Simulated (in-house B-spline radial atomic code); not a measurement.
# Am²²⁺: excited configurations

How much energy does it take to promote electrons of Am²²⁺ to other shells? Each configuration is solved by itself and compared with the reference.

Program: in-house B-spline radial atomic code version 1. Level of theory: Dirac-Hartree-Fock, average of configuration, Fermi nucleus, basis-set limit. These are calculated values, not measurements, unless marked.

### 1 What is computed

```
element       : americium (Z = 95)
charge        : +22
electrons     : 73
configuration : [Xe] 4f14 5d5
Hamiltonian   : Dirac-Coulomb
nucleus       : Fermi, rms radius 5.905 fm
```

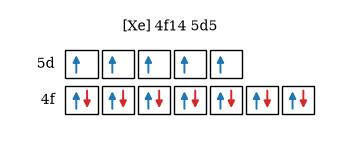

The shells outside the core, filled by Hund's rule for the drawing.

The boxes draw the filling by Hund's rule, which heavy ions in jj coupling don't follow; these runs average over all states of the configuration.

The run's settings:

```ini
Z = 95
electrons = 73.0
configuration = [Xe] 4f14 5d5
hamiltonian = dirac
method = hf
spin_polarised = False
nucleus = fermi
rms_radius = 5.9048
mass_number = 243
atomic_mass = 243.061379889
speed_of_light = 137.035999084
```

The reference is known from an earlier run: -30310.693679 hartree in all. Up to eight levels, counted from the top:

```
orbital  occupation  energy (eV)  <r> (bohr)
  4d5/2           6     -1357.29      0.3419
  4f5/2           6      -983.81      0.3265
  4f7/2           8      -969.85      0.3315
  5s1/2           2      -856.33      0.6097
  5p1/2           2      -778.30      0.6255
  5p3/2           4      -700.12      0.6859
  5d3/2           2      -585.59      0.7270
  5d5/2           3      -572.51      0.7451
```

### 2 [Xe] 4f13 5d5 9s1

Changes to the settings of step 1:

```diff
@@ -2,3 +2,3 @@
 electrons = 73.0
-configuration = [Xe] 4f14 5d5
+configuration = [Xe] 4f13 5d5 9s1
 hamiltonian = dirac
```

Main fields of the result record, rounded:

```text
status: converged
iterations: 9
energy [hartree]: {"total": -30280.414585, "kinetic": 37717.3125965, "nuclear": -77238.7892682, "coulomb": 9709.74014261, "exact_exchange": -468.678055918}
breit [hartree]: {"gaunt": 47.1903, "retardation": -4.954352, "frequency_dependence": -1.17753}
qed [hartree]: {"self_energy": 39.00721, "uehling": -10.21701, "wichmann_kroll": 0.5640401}
total_with_corrections [hartree]: -30209.9634787
orbitals [hartree, bohr; first row names the columns]:
  - ["name", "occ", "eps", "<r>"]
  - ["1s1/2", 2.0, -4648.0553, 0.013016]
  - ["2s1/2", 2.0, -903.04734, 0.053772]
  - ["2p1/2", 2.0, -871.5767, 0.043394]
  - ["2p3/2", 4.0, -706.23944, 0.054001]
  - ["3s1/2", 2.0, -249.06368, 0.14]
  - ["3p1/2", 2.0, -234.75439, 0.13138]
  - ["3p3/2", 4.0, -195.90617, 0.15027]
  - ["3d3/2", 4.0, -173.54402, 0.12953]
  - ["3d5/2", 6.0, -165.86409, 0.13507]
  - ["4s1/2", 2.0, -81.121424, 0.30198]
  - ["4p1/2", 2.0, -74.546897, 0.29971]
  - ["4p3/2", 4.0, -63.975769, 0.33453]
  - ["4d3/2", 4.0, -53.512082, 0.32961]
  - ["4d5/2", 6.0, -51.56078, 0.33994]
  - ["5s1/2", 2.0, -32.649756, 0.60341]
  - ["5p1/2", 2.0, -29.751916, 0.61815]
  - ["5p3/2", 4.0, -26.786314, 0.67703]
  - ["4f5/2", 5.5714, -37.944253, 0.32315]
  - ["4f7/2", 7.4286, -37.421766, 0.32802]
  - ["5d3/2", 2.0, -22.523849, 0.71466]
  - ["5d5/2", 3.0, -22.021169, 0.73218]
  - ["9s1/2", 1.0, -5.3080572, 3.266]
sum_r [bohr^k]: {"-1": 813.2337, "1": 25.08855, "2": 22.74751}
energy_minus_base [hartree]: 30.2790942
energy_minus_base_with_corrections [hartree]: 30.2889304
```

It took 2.2 s on 1 thread, shared host.

energy_minus_base is the energy less that of the reference run.

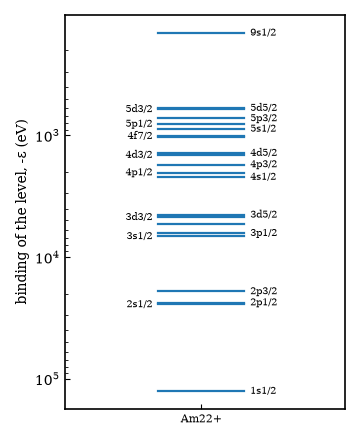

Orbital energies of this run on a logarithmic scale.

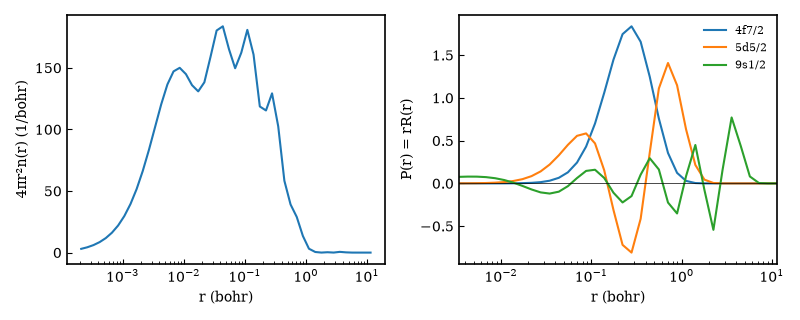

Radial density (left) and the radial functions of 4f7/2, 5d5/2, 9s1/2 (right).

Clear maxima of the radial density (full grid of the record): 0.0086, 0.044, 0.11, 0.28, 2.2, 3.6 bohr.

### 3 Configuration [Xe] 4f14 5d4 7g1

Changes to the settings of step 2:

```diff
@@ -2,3 +2,3 @@
 electrons = 73.0
-configuration = [Xe] 4f13 5d5 9s1
+configuration = [Xe] 4f14 5d4 7g1
 hamiltonian = dirac
```

Result record:

```text
status: converged
iterations: 9
energy [hartree]: {"total": -30295.3464196, "kinetic": 37728.4826455, "nuclear": -77330.8100632, "coulomb": 9778.81468581, "exact_exchange": -471.83368764}
breit [hartree]: {"gaunt": 47.17289, "retardation": -4.950534, "frequency_dependence": -1.176752}
qed [hartree]: {"self_energy": 38.99819, "uehling": -10.21527, "wichmann_kroll": 0.5639465}
total_with_corrections [hartree]: -30224.9155343
orbitals [hartree, bohr; first row names the columns]:
  - ["name", "occ", "eps", "<r>"]
  - ["1s1/2", 2.0, -4647.0558, 0.013016]
  - ["2s1/2", 2.0, -901.95611, 0.053769]
  - ["2p1/2", 2.0, -870.50903, 0.043391]
  - ["2p3/2", 4.0, -705.14633, 0.053997]
  - ["3s1/2", 2.0, -247.85543, 0.14]
  - ["3p1/2", 2.0, -233.55624, 0.13138]
  - ["3p3/2", 4.0, -194.70856, 0.1503]
  - ["3d3/2", 4.0, -172.3581, 0.12955]
  - ["3d5/2", 6.0, -164.6748, 0.1351]
  - ["4s1/2", 2.0, -80.141677, 0.30273]
  - ["4p1/2", 2.0, -73.57389, 0.30055]
  - ["4p3/2", 4.0, -63.080453, 0.3357]
  - ["4d3/2", 4.0, -52.625501, 0.33116]
  - ["4d5/2", 6.0, -50.694122, 0.34163]
  - ["5s1/2", 2.0, -32.152866, 0.6074]
  - ["5p1/2", 2.0, -29.260282, 0.62264]
  - ["5p3/2", 4.0, -26.351287, 0.68228]
  - ["4f5/2", 6.0, -36.980968, 0.32592]
  - ["4f7/2", 8.0, -36.466264, 0.33092]
  - ["5d3/2", 1.6, -22.1622, 0.72157]
  - ["5d5/2", 2.4, -21.673334, 0.73921]
  - ["7g7/2", 0.44444, -5.8587417, 2.4788]
  - ["7g9/2", 0.55556, -5.855216, 2.481]
sum_r [bohr^k]: {"-1": 814.2023, "1": 24.03359, "2": 17.61594}
energy_minus_base [hartree]: 15.3472596
energy_minus_base_with_corrections [hartree]: 15.3368747
```

Wall time 2.4 s (1 thread, shared host).

### 4 [Kr] 4d9 4f14 5s2 5p6 5d5 7g1

Changes to the settings of step 3:

```diff
@@ -2,3 +2,3 @@
 electrons = 73.0
-configuration = [Xe] 4f14 5d4 7g1
+configuration = [Kr] 4d9 4f14 5s2 5p6 5d5 7g1
 hamiltonian = dirac
```

Result record:

```text
status: converged
iterations: 9
energy [hartree]: {"total": -30266.1858718, "kinetic": 37700.0836298, "nuclear": -77216.3998947, "coulomb": 9717.80301789, "exact_exchange": -467.672624692}
breit [hartree]: {"gaunt": 47.12673, "retardation": -4.94442, "frequency_dependence": -1.177213}
qed [hartree]: {"self_energy": 39.00338, "uehling": -10.21666, "wichmann_kroll": 0.5640233}
total_with_corrections [hartree]: -30195.791597
orbitals [hartree, bohr; first row names the columns]:
  - ["name", "occ", "eps", "<r>"]
  - ["1s1/2", 2.0, -4648.2867, 0.013016]
  - ["2s1/2", 2.0, -903.16609, 0.053766]
  - ["2p1/2", 2.0, -871.72894, 0.043388]
  - ["2p3/2", 4.0, -706.352, 0.053992]
  - ["3s1/2", 2.0, -248.9066, 0.13996]
  - ["3p1/2", 2.0, -234.61975, 0.13134]
  - ["3p3/2", 4.0, -195.74549, 0.15023]
  - ["3d3/2", 4.0, -173.4177, 0.12962]
  - ["3d5/2", 6.0, -165.72646, 0.13518]
  - ["4s1/2", 2.0, -80.889236, 0.30205]
  - ["4p1/2", 2.0, -74.294685, 0.29977]
  - ["4p3/2", 4.0, -63.736051, 0.33467]
  - ["4d3/2", 3.6, -53.38334, 0.32938]
  - ["4d5/2", 5.4, -51.436664, 0.33967]
  - ["4f5/2", 6.0, -37.710795, 0.32351]
  - ["4f7/2", 8.0, -37.189985, 0.32838]
  - ["5s1/2", 2.0, -32.507793, 0.60381]
  - ["5p1/2", 2.0, -29.613593, 0.61855]
  - ["5p3/2", 4.0, -26.652408, 0.67749]
  - ["5d3/2", 2.0, -22.389749, 0.71567]
  - ["5d5/2", 3.0, -21.887967, 0.73326]
  - ["7g7/2", 0.44444, -5.8914975, 2.4634]
  - ["7g9/2", 0.55556, -5.8875571, 2.4657]
sum_r [bohr^k]: {"-1": 812.998, "1": 24.29031, "2": 17.85401}
energy_minus_base [hartree]: 44.5078074
energy_minus_base_with_corrections [hartree]: 44.460812
```

Wall time 2.4 s (1 thread, shared host).

### 5 [Kr] 4d10 4f14 5s2 5p5 5d6

Changes to the settings of step 4:

```diff
@@ -2,3 +2,3 @@
 electrons = 73.0
-configuration = [Kr] 4d9 4f14 5s2 5p6 5d5 7g1
+configuration = [Kr] 4d10 4f14 5s2 5p5 5d6
 hamiltonian = dirac
```

Result record:

```text
status: converged
iterations: 9
energy [hartree]: {"total": -30305.2545048, "kinetic": 37734.4686711, "nuclear": -77399.4766462, "coulomb": 9831.96024933, "exact_exchange": -472.206779029}
breit [hartree]: {"gaunt": 47.15853, "retardation": -4.94902, "frequency_dependence": -1.174519}
qed [hartree]: {"self_energy": 38.99042, "uehling": -10.21409, "wichmann_kroll": 0.56387}
total_with_corrections [hartree]: -30234.8408851
orbitals [hartree, bohr; first row names the columns]:
  - ["name", "occ", "eps", "<r>"]
  - ["1s1/2", 2.0, -4646.2912, 0.013016]
  - ["2s1/2", 2.0, -901.126, 0.053769]
  - ["2p1/2", 2.0, -869.6833, 0.043391]
  - ["2p3/2", 4.0, -704.3153, 0.053998]
  - ["3s1/2", 2.0, -247.06107, 0.14002]
  - ["3p1/2", 2.0, -232.75413, 0.1314]
  - ["3p3/2", 4.0, -193.9171, 0.15033]
  - ["3d3/2", 4.0, -171.56455, 0.12957]
  - ["3d5/2", 6.0, -163.88412, 0.13512]
  - ["4s1/2", 2.0, -79.405224, 0.30284]
  - ["4p1/2", 2.0, -72.835404, 0.30091]
  - ["4p3/2", 4.0, -62.349439, 0.33628]
  - ["4d3/2", 4.0, -51.915079, 0.33125]
  - ["4d5/2", 6.0, -49.986836, 0.34177]
  - ["4f5/2", 6.0, -36.258892, 0.32631]
  - ["4f7/2", 8.0, -35.746017, 0.33133]
  - ["5s1/2", 2.0, -31.450457, 0.60923]
  - ["5p1/2", 1.6667, -28.685023, 0.6248]
  - ["5p3/2", 3.3333, -25.816015, 0.68483]
  - ["5d3/2", 2.4, -21.529501, 0.72664]
  - ["5d5/2", 3.6, -21.04493, 0.74459]
sum_r [bohr^k]: {"-1": 814.9251, "1": 22.41327, "2": 11.38269}
energy_minus_base [hartree]: 5.43917437
energy_minus_base_with_corrections [hartree]: 5.41152392
```

Run time: 1.7 s. Hardware: 1 thread, shared host.

### 6 Configuration [Kr] 4d9 4f14 5s2 5p6 5d5 8s1

Changes to the settings of step 5:

```diff
@@ -2,3 +2,3 @@
 electrons = 73.0
-configuration = [Kr] 4d10 4f14 5s2 5p5 5d6
+configuration = [Kr] 4d9 4f14 5s2 5p6 5d5 8s1
 hamiltonian = dirac
```

Result record:

```text
status: converged
iterations: 9
energy [hartree]: {"total": -30267.5187484, "kinetic": 37702.6172505, "nuclear": -77219.3227915, "coulomb": 9716.86811035, "exact_exchange": -467.681317715}
breit [hartree]: {"gaunt": 47.13188, "retardation": -4.94504, "frequency_dependence": -1.177134}
qed [hartree]: {"self_energy": 39.00808, "uehling": -10.21791, "wichmann_kroll": 0.564088}
total_with_corrections [hartree]: -30197.1163373
orbitals [hartree, bohr; first row names the columns]:
  - ["name", "occ", "eps", "<r>"]
  - ["1s1/2", 2.0, -4648.2732, 0.013016]
  - ["2s1/2", 2.0, -903.16484, 0.053766]
  - ["2p1/2", 2.0, -871.72401, 0.043389]
  - ["2p3/2", 4.0, -706.34937, 0.053992]
  - ["3s1/2", 2.0, -248.91769, 0.13997]
  - ["3p1/2", 2.0, -234.62803, 0.13134]
  - ["3p3/2", 4.0, -195.75583, 0.15024]
  - ["3d3/2", 4.0, -173.42542, 0.12963]
  - ["3d5/2", 6.0, -165.73483, 0.13518]
  - ["4s1/2", 2.0, -80.913117, 0.30205]
  - ["4p1/2", 2.0, -74.315888, 0.29978]
  - ["4p3/2", 4.0, -63.758122, 0.33468]
  - ["4d3/2", 3.6, -53.40396, 0.32939]
  - ["4d5/2", 5.4, -51.457493, 0.33967]
  - ["4f5/2", 6.0, -37.729877, 0.32351]
  - ["4f7/2", 8.0, -37.209196, 0.32838]
  - ["5s1/2", 2.0, -32.52896, 0.60358]
  - ["5p1/2", 2.0, -29.630888, 0.61839]
  - ["5p3/2", 4.0, -26.667488, 0.6773]
  - ["5d3/2", 2.0, -22.402448, 0.7154]
  - ["5d5/2", 3.0, -21.900165, 0.73297]
  - ["8s1/2", 1.0, -7.2219076, 2.4077]
sum_r [bohr^k]: {"-1": 813.0288, "1": 24.23049, "2": 17.33833}
energy_minus_base [hartree]: 43.1749308
energy_minus_base_with_corrections [hartree]: 43.1360717
```

It took 2 s on 1 thread, shared host.

### 7 The excitation energies

| net move | configuration | energy above the reference (eV) | with Breit, QED, recoil (eV) | largest <r> (bohr) |
| --- | --- | --- | --- | --- |
| 5p → 5d | [Kr] 4d10 4f14 5s2 5p5 5d6 | 148.01 | 147.26 | 0.745 |
| 5d → 7g | [Xe] 4f14 5d4 7g1 | 417.62 | 417.34 | 2.48 |
| 4f → 9s | [Xe] 4f13 5d5 9s1 | 823.94 | 824.20 | 3.27 |
| 4d → 8s | [Kr] 4d9 4f14 5s2 5p6 5d5 8s1 | 1174.85 | 1173.79 | 2.41 |
| 4d → 7g | [Kr] 4d9 4f14 5s2 5p6 5d5 7g1 | 1211.12 | 1209.84 | 2.47 |

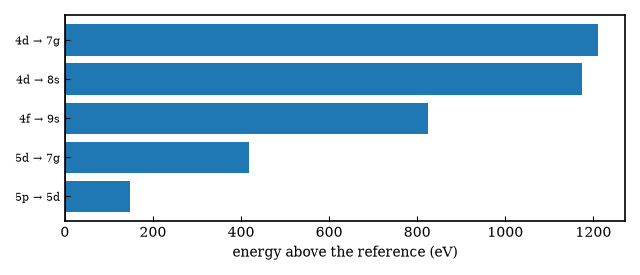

The configurations in order of energy, labelled by the net move of electrons.

Quantum defects of the promoted electron, δ = n − ζ/√(−2ε) with ζ = 23 and ε its orbital energy in hartree:

| promotion | δ |
| --- | --- |
| 5d → 7g | 0.280 |
| 4f → 9s | 1.941 |
| 4d → 8s | 1.948 |
| 4d → 7g | 0.298 |

What this shows: The energies run from 148.01 eV (5p → 5d) to 1211.12 eV (4d → 7g). 3 of them lie more than 2 % above the ionisation threshold that Koopmans' theorem gives (572.51 eV), where such states can decay by emitting an electron. Of those tabulated, the defect is largest for 8s (1.95) and least for 7g (0.28). Two partly filled shells share a symmetry and can mix in the average, which may lower the energy, for: 4d → 8s; 4d → 7g. These are averages over configurations, without correlation, not spectroscopic levels.
